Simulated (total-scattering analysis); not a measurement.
# Liquid Cu: a peak for each shell of neighbours

Liquid Cu at 1790 K, in a periodic box of 500 atoms; classical molecular dynamics, EAM universal-3 functions (Foiles, Baskes and Daw, Phys. Rev. B 33, 7983 (1986)). The density is 7.54 g/cm³. All curves are averages over 5.2 ps.

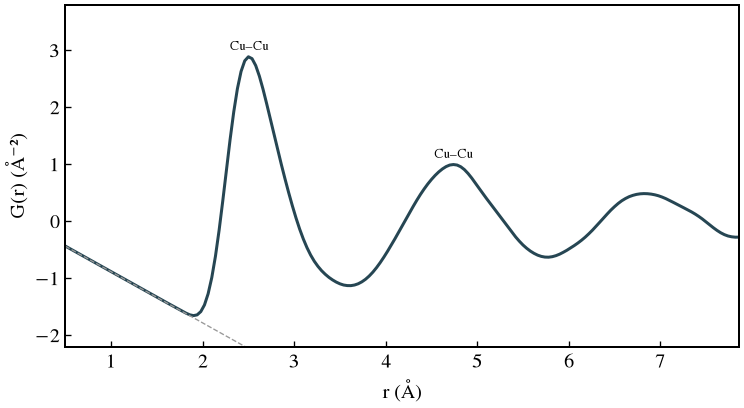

The first peak marks the nearest neighbours, whose g(r) is highest at 2.46 Å; up to the first minimum of g(r), at 3.54 Å, there are 12.7 of them. g(r) is still 0.6 there, so the count depends on where the shell is taken to end. Further peaks are lower, because the order fades with distance. At small r no two atoms meet, and G(r) follows −4πρ₀r (dashed) with ρ₀ = 0.0714 atoms per Å³. Measured curves are checked by that slope. The curve includes the broadening of a measurement up to Q = 20 Å⁻¹ with a Lorch window.

Values given without a source come from calculations.

Measured cost: 18 s on 1 thread of Intel Xeon 6975P-C (Granite Rapids), shared host (LAMMPS, dynamics of 29015 steps in all, Cu, 500 atoms).
